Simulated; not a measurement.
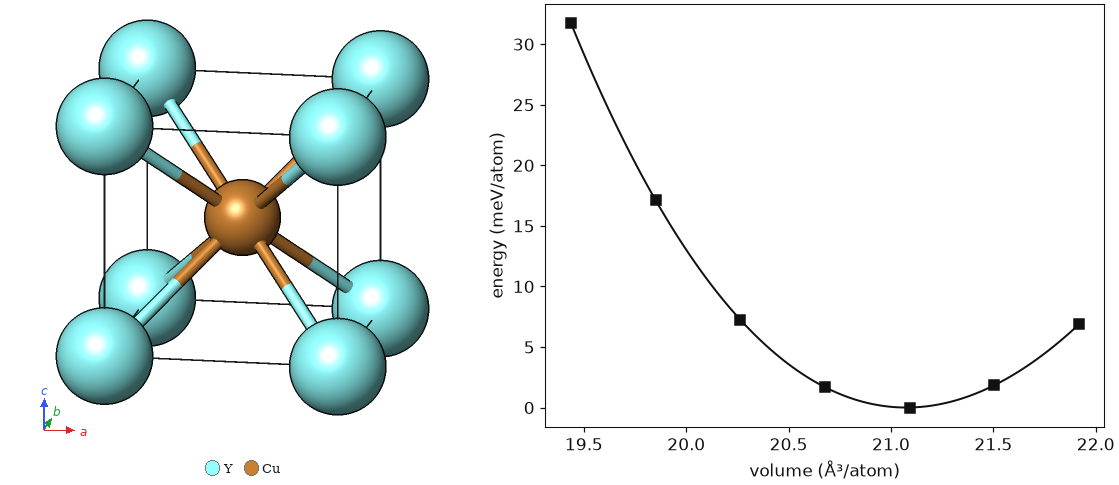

Plotted: energy against volume for YCu, space group Pm-3m (No. 221). The conventional cell is drawn beside the plot.

Structure:
```xyz
2
Lattice="3.4581 0.0000 0.0000 0.0000 3.4581 0.0000 0.0000 0.0000 3.4581" Properties=species:S:1:pos:R:3 pbc="T T T"
Y     0.0000    0.0000    0.0000
Cu    1.7291    1.7291    1.7291
```

Computed with an electronic-structure code: all-electron LAPW DFT, no spin polarisation; energies at scaled volumes of the given cell, shape and fractions fixed, counted from the fit's minimum, third-order Birch-Murnaghan fit. Level: PBE.

```csv
setting,value
k mesh,8×8×8
occupations,Fermi–Dirac
smearing width,0.05 eV
potentials,"all electron LAPW, scalar relativistic"
program settings,basis error eV/atom 0.0005
```

From this curve and the settings, what does the calculation give for the pressure at the same points?

The pressure falls from 6.65 GPa at volume 19.44 Å³/atom to −2.52 GPa at 21.92 Å³/atom, and changes sign near 21.08 Å³/atom.

| volume (Å³/atom) | pressure (GPa) |
| --- | --- |
| 19.44 | 6.65 |
| 19.85 | 4.71 |
| 20.26 | 2.96 |
| 20.68 | 1.38 |
| 21.09 | −0.05 |
| 21.50 | −1.35 |
| 21.92 | −2.52 |

Timing: the PBE equation of state behind this (2 atoms in its input) took 45 s of wall time on one thread of AMD EPYC 9R14 (Zen 4). The host was shared, and the program was a development build.
